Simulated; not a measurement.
# How the atoms sit in CuIr₂S₄

Cuproiridsite (CuIr₂S₄) in the cubic space group Fd3̄m, a = 9.782 Å. The picture shows the structure after relaxing cell and atoms with PBEsol.

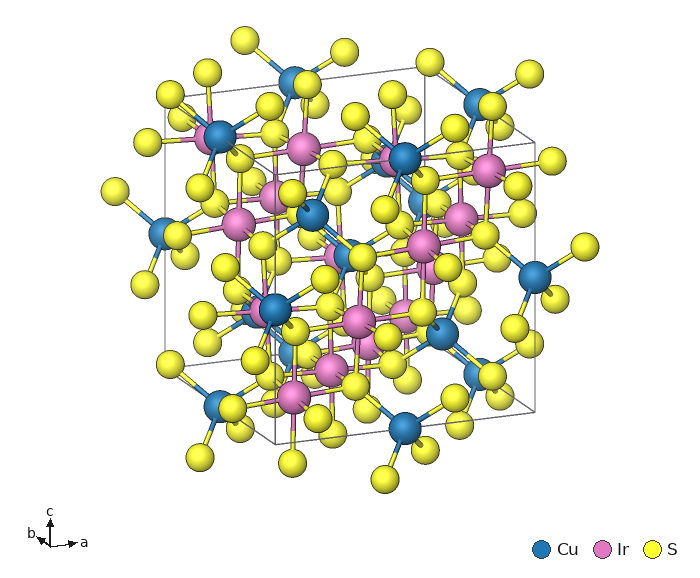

The frame is the conventional cell. Atoms beyond the cell are drawn where they complete the neighbours of those inside.

Around each Cu lie four S, at the corners of a regular tetrahedron, 2.28 Å away. Around each Ir lie six S, at the corners of an octahedron, 2.35 Å away. No two CuS₄ tetrahedra have an atom in common. The IrS₆ octahedra share edges with one another. Each S is bound to one Cu and three Ir. The bonds link all atoms into one three-dimensional net.

With 8 formula units in a cell of 936.0 Å³ the density is 8.18 g/cm³.

Cost of the run (cell relaxation, PBEsol, CuIr2S4, 14 atoms, k-mesh 8×8×8, cutoff 420 eV): 32 s of wall time on 8 threads of Arm Neoverse V2, shared host.
